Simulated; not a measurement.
# Na on the Mg site in Na₂MgCl₄: how the atoms around it move

Na on the Mg site in Na₂MgCl₄, a crystal with space group Pbam: charge state −1, in a supercell of 42 atoms. The atoms were relaxed with PBEsol.

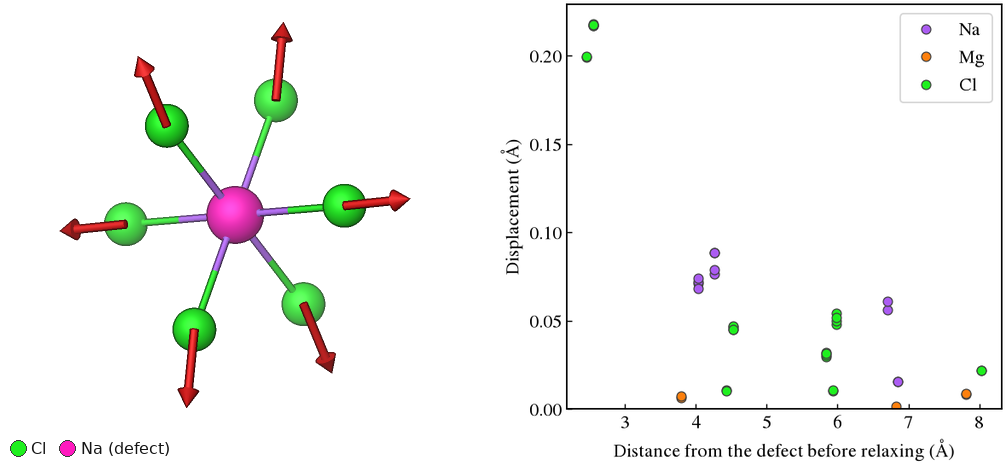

Left: the surroundings of the defect before relaxing, with arrows 7 times as long as the displacements. Right: how far each other atom moves.

The nearest neighbours of the Na atom are six Cl. Their distance from it grows from 2.52 to 2.72 Å on average. The largest displacement of another atom is 0.22 Å; beyond 3.4 Å, half the shortest distance between a defect and its periodic image, no atom moves by more than 0.09 Å.

Measured cost: 54 s on 2 threads of Arm Neoverse V2, shared host (relaxation of atoms, PBEsol, Na13Mg5Cl24, 42 atoms, charge -1, k-mesh 1×1×1, cutoff 420 eV).
